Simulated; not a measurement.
# Magnetic order in a calculation of FeClO

FeClO (space group Pmmn, No. 59). Collinear spins, PBEsol+U. Red arrows stand for moments up, blue ones for moments down; the arrows' direction in space is only a way to draw them. Other atoms are drawn small. Thin lines mark a cell that repeats in the calculation.

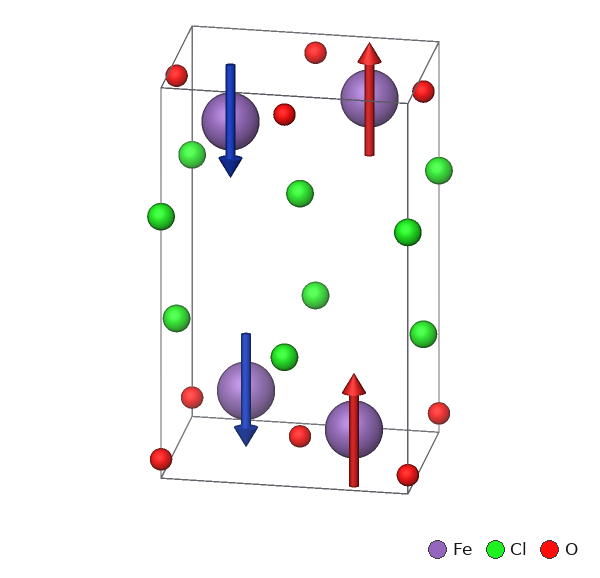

The Fe atoms carry 3.80 μB each, as the program attributes them to the atoms. Counted once each, as many moments point up as down, so the order is antiferromagnetic. Seen from any one Fe atom, of the 4 Fe at 3.11 Å, 2 are parallel and 2 antiparallel; both Fe at 3.30 Å are antiparallel; both Fe at 3.78 Å are antiparallel. One run doesn't tell whether another order has a lower energy.

Measured cost: 33 s on 8 threads of Arm Neoverse V2, shared host (SCF, PBEsol+U, spin-polarised, FeClO, 12 atoms, k-mesh 6×8×4, cutoff 420 eV).
